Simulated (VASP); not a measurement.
## Mesh, vacuum, cutoff and functional for the (0 0 1) face of VSe2

How far does the level below the vacuum of the (0 0 1) face of VSe2 depend on the numerical settings, and how far on the functional? The start is a cell from a database of measured crystal structures.

Calculated with VASP 6.6.1; PBEsol, spin-polarised from a ferromagnetic start; plane waves and PAW (Se, V), in the first sound run; inputs show where later runs differ.

The database entry behind the starting cell differs from later determinations by our own check (c about 0.5 % long), so it need not match the best structure at ambient conditions.

## (1) The starting structure

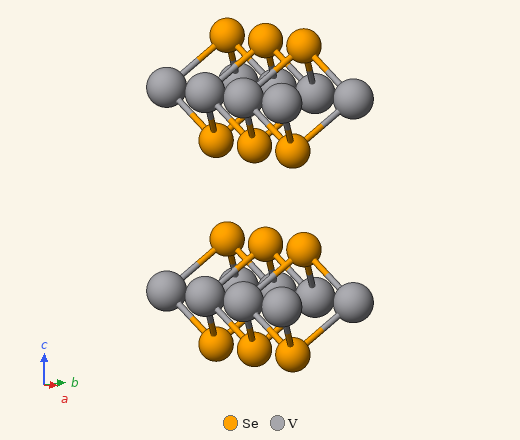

Start, viewed from the side, with the c axis up; selenium orange, vanadium grey. 3×1×1 cells are drawn. Some periodic images of atoms are drawn too.

The cell holds 6 atoms: 4 Se and 2 V. Cell: a = 3.355 Å, b = 3.355 Å, c = 24.201 Å, α = 90.0°, β = 90.0°, γ = 120.0°. It derives from VSe2. the (0 0 1) slab of VSe2, cut from the database cell. Vacuum lies along c.

## (2) The base run

The base run sets the number that all others are held against.

INCAR reads:

```
SYSTEM = VSe2
PREC = Normal
ENCUT = 350
EDIFF = 1E-06
NELM = 120
ISMEAR = 0
SIGMA = 0.05
LREAL = .FALSE.
ALGO = Normal
GGA = PS
NBANDS = 29
ISPIN = 2
MAGMOM = 0 0 0 0 2 2
LASPH = .TRUE.
LMAXMIX = 4
LORBIT = 11
LWAVE = .FALSE.
LCHARG = .FALSE.
KPAR = 4
IDIPOL = 3
LDIPOL = .TRUE.
DIPOL = 0.5 0.5 0.5
LVHAR = .TRUE.
LVACPOTAV = .TRUE.
NEDOS = 1500
```

POSCAR reads:

```
VSe2
1.0
    3.3550020656      0.0000000000      0.0000000000
   -1.6775010328      2.9055170186      0.0000000000
    0.0000000000      0.0000000000     24.2010000000
Se V
4 2
Direct
    0.6666666700      0.3333333300      0.3099045500
    0.3333333300      0.6666666700      0.4366348500
    0.6666666700      0.3333333300      0.5633651500
    0.3333333300      0.6666666700      0.6900954500
    0.0000000000      0.0000000000      0.3732697000
    0.0000000000      0.0000000000      0.6267303000
```

KPOINTS reads:

```
Automatic mesh
0
Gamma
9 9 1
0 0 0
```

PAW data sets: Se and V (PBE family, release 64).

Command:

```
$ mpirun -np 4 vasp_std
```

The log of the run:

```text
[banner, memory and clock lines left out]
running    4 mpi-ranks, on    1 nodes
 distrk:  each k-point on    1 cores,    4 groups
 distr:  one band on    1 cores,    1 groups

 POSCAR found type information on POSCAR SeV
 POSCAR found :  2 types and       6 ions
|                                                                             |
|               ----> ADVICE to this user running VASP <----                  |
|                                                                             |
|     You enforced a specific xc type in the INCAR file but a different       |
|     [... a line on the potential file left out ...]
|     I HOPE YOU KNOW WHAT YOU ARE DOING!                                     |
|                                                                             |

 LDA part: xc-table for (Slater+PW92), standard interpolation
 POSCAR, INCAR and KPOINTS ok, starting setup
 FFT: planning ... GRIDC
 FFT: planning ... GRID_SOFT
 FFT: planning ... GRID
 WAVECAR not read
 entering main loop
       N       E                     dE             d eps       ncg     rms          rms(c)
DAV:   1     0.264417224141E+03    0.26442E+03   -0.92911E+03  1392   0.716E+02
DAV:   2     0.540300150513E+01   -0.25901E+03   -0.23945E+03  1445   0.199E+02
DAV:   3    -0.416784771460E+02   -0.47081E+02   -0.44408E+02  1998   0.950E+01
DAV:   4    -0.441948598122E+02   -0.25164E+01   -0.24857E+01  1925   0.266E+01
DAV:   5    -0.442574651428E+02   -0.62605E-01   -0.62560E-01  1875   0.424E+00    0.245E+01
DAV:   6    -0.483730136713E+02   -0.41155E+01   -0.29237E+01  2066   0.742E+01    0.302E+01
DAV:   7    -0.415116586981E+02    0.68614E+01   -0.65276E+01  1896   0.118E+02    0.142E+01
DAV:   8    -0.388791620354E+02    0.26325E+01   -0.85938E+00  2028   0.178E+01    0.763E+00
DAV:   9    -0.381075869954E+02    0.77158E+00   -0.58635E-01  2182   0.847E+00    0.445E+00
DAV:  10    -0.380595589243E+02    0.48028E-01   -0.15773E-01  2186   0.440E+00    0.285E+00
DAV:  11    -0.383983748108E+02   -0.33882E+00   -0.76921E-01  1906   0.106E+01    0.265E+00
DAV:  12    -0.383802663257E+02    0.18108E-01   -0.76577E-02  2107   0.318E+00    0.163E+00
DAV:  13    -0.384757273762E+02   -0.95461E-01   -0.22034E-02  1793   0.828E-01    0.172E+00
DAV:  14    -0.385851829458E+02   -0.10946E+00   -0.50884E-02  1844   0.149E+00    0.112E+00
DAV:  15    -0.386693248635E+02   -0.84142E-01   -0.37522E-02  1909   0.127E+00    0.675E-01
DAV:  16    -0.387282109242E+02   -0.58886E-01   -0.24644E-02  1992   0.150E+00    0.274E-01
DAV:  17    -0.387370239912E+02   -0.88131E-02   -0.34161E-03  1608   0.241E-01    0.229E-01
DAV:  18    -0.387378461946E+02   -0.82220E-03   -0.49112E-04  2032   0.174E-01    0.121E-01
DAV:  19    -0.387416340224E+02   -0.37878E-02   -0.13432E-03  2043   0.407E-01    0.121E-01
DAV:  20    -0.387417542576E+02   -0.12024E-03   -0.12425E-04  2140   0.109E-01    0.864E-02
DAV:  21    -0.387418224329E+02   -0.68175E-04   -0.15430E-04  2077   0.144E-01    0.253E-02
DAV:  22    -0.387421252189E+02   -0.30279E-03   -0.12176E-04  1814   0.928E-02    0.182E-02
DAV:  23    -0.387422961551E+02   -0.17094E-03   -0.34602E-05  1595   0.392E-02    0.732E-03
DAV:  24    -0.387423743229E+02   -0.78168E-04   -0.18193E-05  1655   0.242E-02    0.655E-03
DAV:  25    -0.387424433648E+02   -0.69042E-04   -0.77694E-06  1463   0.929E-03    0.747E-03
DAV:  26    -0.387425142391E+02   -0.70874E-04   -0.48458E-06  1595   0.194E-02    0.139E-03
DAV:  27    -0.387425274049E+02   -0.13166E-04   -0.95414E-07  1259   0.426E-03    0.200E-03
DAV:  28    -0.387425366995E+02   -0.92947E-05   -0.28008E-07  1117   0.413E-03    0.878E-04
DAV:  29    -0.387425456535E+02   -0.89540E-05   -0.26035E-07  1106   0.250E-03    0.696E-04
DAV:  30    -0.387425498374E+02   -0.41838E-05   -0.16026E-07  1091   0.198E-03    0.545E-04
DAV:  31    -0.387425511018E+02   -0.12644E-05   -0.42876E-08   998   0.115E-03    0.226E-04
DAV:  32    -0.387425516560E+02   -0.55422E-06   -0.18330E-08   937   0.800E-04
|                                                                             |
|           W    W    AA    RRRRR   N    N  II  N    N   GGGG   !!!           |
|           W    W   A  A   R    R  NN   N  II  NN   N  G    G  !!!           |
|           W    W  A    A  R    R  N N  N  II  N N  N  G       !!!           |
|           W WW W  AAAAAA  RRRRR   N  N N  II  N  N N  G  GGG   !            |
|           WW  WW  A    A  R   R   N   NN  II  N   NN  G    G                |
|           W    W  A    A  R    R  N    N  II  N    N   GGGG   !!!           |
|                                                                             |
|     Did not find any points to average over, which means that no vacuum     |
|     field-free region was found. Please increase the size of  your cell     |
|     in the dimension of the dipole correction to obtain accurate            |
|     workfunction values.                                                    |
|                                                                             |

   1 F= -.38742552E+02 E0= -.38740713E+02  d E =-.367717E-02  mag=     1.3673
```

Elapsed: 30 s, on 4 MPI ranks of Intel Xeon Platinum 8488C (Sapphire Rapids), shared host; peak memory 0.94 GiB; 2 min of CPU time.

The logs omit lines about the potential files and the build; timing stands in the text.

OUTCAR, selected parts (step 2):

```text
ion  position               nearest neighbor table
   1  0.667  0.333  0.310-   5 2.47   5 2.47   5 2.47
   2  0.333  0.667  0.437-   5 2.47   5 2.47   5 2.47
   3  0.667  0.333  0.563-   6 2.47   6 2.47   6 2.47
   4  0.333  0.667  0.690-   6 2.47   6 2.47   6 2.47
   5  0.000  0.000  0.373-   2 2.47   1 2.47   2 2.47   1 2.47   2 2.47   1 2.47
   6  0.000  0.000  0.627-   3 2.47   4 2.47   3 2.47   4 2.47   3 2.47   4 2.47

  LATTYP: Found a hexagonal cell.
 ALAT       =     3.3550020656
 C/A-ratio  =     7.2134083756

 Subroutine GETGRP returns: Found 12 space group operations
 (whereof 12 operations were pure point group operations)

The static configuration has the point symmetry D_3d.

 Found     12 irreducible k-points:

   k-points           NKPTS =     12   k-points in BZ     NKDIM =     12   number of bands    NBANDS=     29

   dimension x,y,z NGX =    16 NGY =   16 NGZ =  112
   dimension x,y,z NGXF=    32 NGYF=   32 NGZF=  224

   ENCUT  =  350.0 eV  25.72 Ry    5.07 a.u.   5.12  5.12 36.92*2*pi/ulx,y,z

   NELECT =      34.0000    total number of electrons

 k-points in reciprocal lattice and weights: Automatic mesh
   0.00000000  0.00000000  0.00000000       0.012
   0.11111111 -0.00000000  0.00000000       0.074
   0.22222222  0.00000000  0.00000000       0.074
   0.33333333 -0.00000000  0.00000000       0.074
   0.44444444  0.00000000  0.00000000       0.074
   0.11111111  0.11111111  0.00000000       0.074
   0.22222222  0.11111111  0.00000000       0.148
   0.33333333  0.11111111  0.00000000       0.148
   0.44444444  0.11111111  0.00000000       0.074
   0.22222222  0.22222222  0.00000000       0.074
   0.33333333  0.22222222  0.00000000       0.148
   0.33333333  0.33333333  0.00000000       0.025

 dipolmoment           0.000000      0.000000     -0.000000 electrons x Angstroem

 average (electrostatic) potential at core
       1 -58.3850       2 -58.4582       3 -58.4582       4 -58.3850       5 -46.4684
       6 -46.4684

 E-fermi :  -0.2013

 spin component 1
 k-point     1 :       0.0000    0.0000    0.0000
  band No.  band energies     occupation
    ...
     13      -0.7236      1.00000
     14      -0.7236      1.00000
     15      -0.7202      1.00000
     16      -0.7202      1.00000
     17      -0.5265      1.00000
     18      -0.0444      0.00000
     19       0.5311      0.00000
     20       0.5311      0.00000
     21       0.6157      0.00000
     22       0.6157      0.00000
    ...

 k-point     2 :       0.1111   -0.0000    0.0000
  band No.  band energies     occupation
    ...
     14      -1.1453      1.00000
     15      -1.0220      1.00000
     16      -0.9970      1.00000
     17      -0.6176      1.00000
     18      -0.4064      1.00000
     19       0.3854      0.00000
     20       0.6693      0.00000
     21       0.6848      0.00000
     22       0.7577      0.00000
     23       2.2980      0.00000
    ...

 k-point     3 :       0.2222    0.0000    0.0000
  band No.  band energies     occupation
    ...
     14      -1.4275      1.00000
     15      -1.3743      1.00000
     16      -1.2545      1.00000
     17      -0.8373      1.00000
     18      -0.6907      1.00000
     19       0.3453      0.00000
     20       0.6553      0.00000
     21       0.6643      0.00000
     22       0.7539      0.00000
     23       1.6278      0.00000
    ...

 k-point     4 :       0.3333   -0.0000    0.0000
  band No.  band energies     occupation
    ...
     14      -1.8467      1.00000
     15      -1.5083      1.00000
     16      -1.4167      1.00000
     17      -1.1190      1.00000
     18      -0.9504      1.00000
     19       0.3857      0.00000
     20       0.4376      0.00000
     21       0.4539      0.00000
     22       0.6738      0.00000
     23       1.9825      0.00000
    ...

 k-point     5 :       0.4444    0.0000    0.0000
  band No.  band energies     occupation
    ...
     14      -2.1875      1.00000
     15      -1.4101      1.00000
     16      -1.2669      1.00000
     17      -1.2439      1.00000
     18      -1.0726      1.00000
     19       0.1599      0.00000
     20       0.1717      0.00000
     21       0.5637      0.00000
     22       0.6370      0.00000
     23       2.4912      0.00000
    ...

 k-point     6 :       0.1111    0.1111    0.0000
  band No.  band energies     occupation
    ...
     14      -1.7721      1.00000
     15      -1.4936      1.00000
     16      -1.0447      1.00000
     17      -0.6202      1.00000
     18      -0.4791      1.00000
     19       0.4021      0.00000
     20       0.5471      0.00000
     21       0.5893      0.00000
     22       0.7928      0.00000
     23       1.9841      0.00000
    ...

  Total       -2.3212850     -2.3212850      0.4754388      0.0000000      0.0000000     -0.0000000
  in kB      -15.7648385    -15.7648385      3.2289084      0.0000000      0.0000000     -0.0000000
  external PRESSURE =      -9.4335895 kB  Pullay stress =       0.0000000 kB

  energy-cutoff  :      350.00
  volume of cell :      235.91
      direct lattice vectors                 reciprocal lattice vectors
     3.355002066  0.000000000  0.000000000     0.298062410  0.172086412  0.000000000
    -1.677501033  2.905517019  0.000000000     0.000000000  0.344172825  0.000000000
     0.000000000  0.000000000 24.201000000     0.000000000  0.000000000  0.041320607

 POSITION                                       TOTAL-FORCE (eV/Angst)
 -----------------------------------------------------------------------------------
      1.67750      0.96851      7.50000         0.000000     -0.000000     -0.148938
     -0.00000      1.93701     10.56700        -0.000000      0.000000      0.097421
      1.67750      0.96851     13.63400         0.000000     -0.000000     -0.097421
     -0.00000      1.93701     16.70100         0.000000      0.000000      0.148938
      0.00000      0.00000      9.03350        -0.000000      0.000000      0.092652
      0.00000      0.00000     15.16750        -0.000000     -0.000000     -0.092652
 -----------------------------------------------------------------------------------
    total drift:                               -0.000000      0.000000     -0.000000

  FREE ENERGIE OF THE ION-ELECTRON SYSTEM (eV)
  ---------------------------------------------------
  free  energy   TOTEN  =       -38.7425516560 eV

  energy  without entropy=      -38.7388744837  energy(sigma->0) =      -38.74071307

 vacuum level on the upper side and lower side of the slab         4.885         4.885

 total charge
# of ion       s       p       d       tot
------------------------------------------
    1        1.481   2.315   0.049   3.845
    2        1.482   2.308   0.051   3.841
    3        1.482   2.308   0.051   3.841
    4        1.481   2.315   0.049   3.845
    5        0.443   0.690   3.512   4.644
    6        0.443   0.690   3.512   4.644
--------------------------------------------------
tot          6.811  10.626   7.225  24.662

 magnetization (x)
# of ion       s       p       d       tot
------------------------------------------
    1       -0.001  -0.042   0.004  -0.039
    2       -0.000  -0.040   0.004  -0.036
    3       -0.000  -0.040   0.004  -0.036
    4       -0.001  -0.042   0.004  -0.039
    5        0.011   0.007   0.716   0.734
    6        0.011   0.007   0.716   0.734
--------------------------------------------------
tot          0.019  -0.151   1.449   1.317

[... 6 further parts left out ...]
```

The magnetic state follows from one typed start and may not be the lowest. The PAW data sets were made with PBE, which is usual practice but a small mismatch for other functionals. The data set V keeps the semicore shell frozen, which is cheaper and a little less accurate.

This step gave:

| Property | Result |
| --- | --- |
| electronic cycles | 32 |
| electrons | 34 |
| free energy (TOTEN) | -38.74 eV |
| energy at zero smearing | -38.74 eV |
| Fermi energy | -0.2013 eV |
| moment of the cell, from the last line of the log | 1.37 μB |
| metallic | yes |
| dipole moment | 0, 0, 0 e·Å |
| vacuum levels | 4.885, 4.885 eV |
| work functions of the upper and lower face | 5.086, 5.086 eV |
| highest filled level below the vacuum | 5.086 eV |

Spin moment in the PAW sphere by atom:

| atom | spin moment in the PAW sphere (μB) |
| --- | --- |
| Se1 | -0.039 |
| Se2 | -0.036 |
| Se3 | -0.036 |
| Se4 | -0.039 |
| V5 | 0.734 |
| V6 | 0.734 |

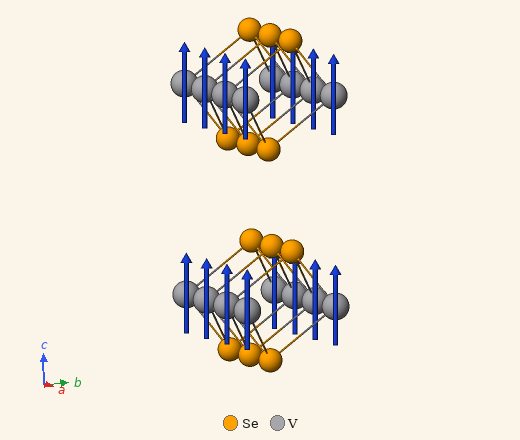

Spin moment in the PAW sphere as arrows, the longest 0.734 μB. Up and down stand for the sign. Arrows give size and sign along the axis of quantisation, drawn up and down the page. 3×1×1 cells are drawn. Some periodic images of atoms are drawn too.

The planar average of the electrostatic potential oscillates, so the rows of the table below give means over windows of 1 Å about each position, cut where the curve ends. Its maxima inside the range that stand out by 2 % of the span (Å: eV): 8.4: -4.66, 9.6: -4.76, 12.1: 4.11, 14.6: -4.76, 15.8: -4.66. Its minima: 7.7: -9.87, 9.1: -7.14, 10.4: -9.90, 13.8: -9.90, 15.1: -7.14, 16.5: -9.87.

Zero at the Fermi level. The planar average of the electrostatic potential by height; means over each step:

```
height (Å)  planar average of the electrostatic potential (eV)
         0                                                5.09
         1                                                5.09
         2                                                5.09
         3                                                5.09
         4                                                5.08
         5                                                5.05
         6                                                4.26
         7                                               -4.80
         8                                               -7.63
         9                                               -6.36
        10                                               -7.36
        11                                               -5.65
        12                                                3.56
        13                                               -3.18
        14                                               -8.31
        15                                               -6.24
        16                                               -6.77
        17                                               -7.07
        18                                                3.58
        19                                                5.01
        20                                                5.08
        21                                                5.09
        22                                                5.09
        23                                                5.09
        24                                                5.09
```

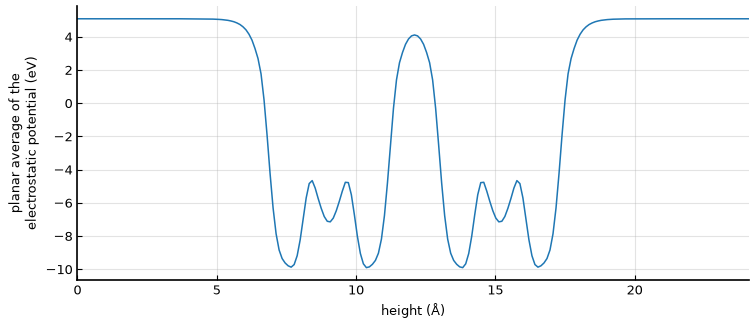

Planar average of the electrostatic potential, plotted against height.

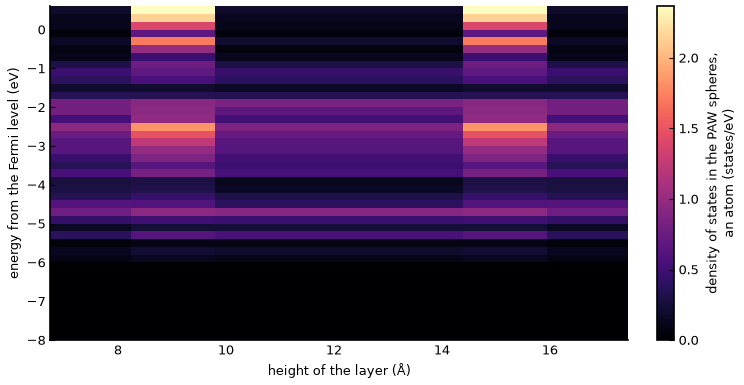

Density of states in the PAW spheres, an atom over height of the layer and energy from the Fermi level.

Force by atom:

| atom | x (eV/Å) | y (eV/Å) | z (eV/Å) | size |
| --- | --- | --- | --- | --- |
| Se1 | 0.000 | 0.000 | -0.149 | 0.149 |
| Se2 | 0.000 | 0.000 | 0.097 | 0.097 |
| Se3 | 0.000 | 0.000 | -0.097 | 0.097 |
| Se4 | 0.000 | 0.000 | 0.149 | 0.149 |
| V5 | 0.000 | 0.000 | 0.093 | 0.093 |
| V6 | 0.000 | 0.000 | -0.093 | 0.093 |

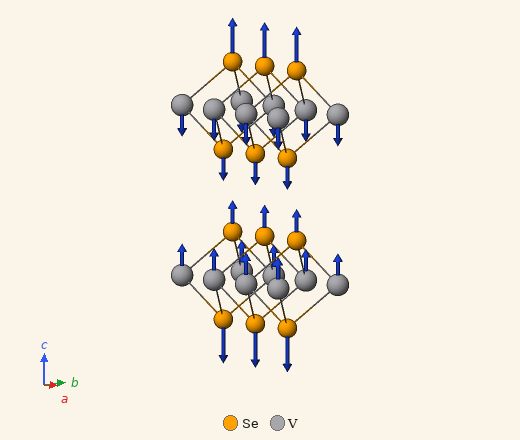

Force as arrows, the longest 0.149 eV/Å. 3×1×1 cells are drawn. Some periodic images of atoms are drawn too.

The highest filled level lies 5.09 eV below the vacuum at the upper face.

The map of layer states is cut here 0.5 eV above the Fermi level, so it leaves out the states above that.

(Part 1 of 5 ends here.)

[Lines on the potential files, build, host, timing and source positions are cut from VASP's logs without a mark.]

[Logs are printed without paths, hosts, clocks, repeated set-up lines and the standing remarks that a program may print on its own settings, such as how far it seeks lower states.]

[Hosts, paths, dates, database ids (printed as entryN), source tags and the programs' standing remarks are cut or masked in the printed files.]

[Runs that stopped without an error message from VASP are left out.]

[In band tables of VASP the shares of atoms and orbitals are scaled to a sum of 1 inside the atoms' spheres.]
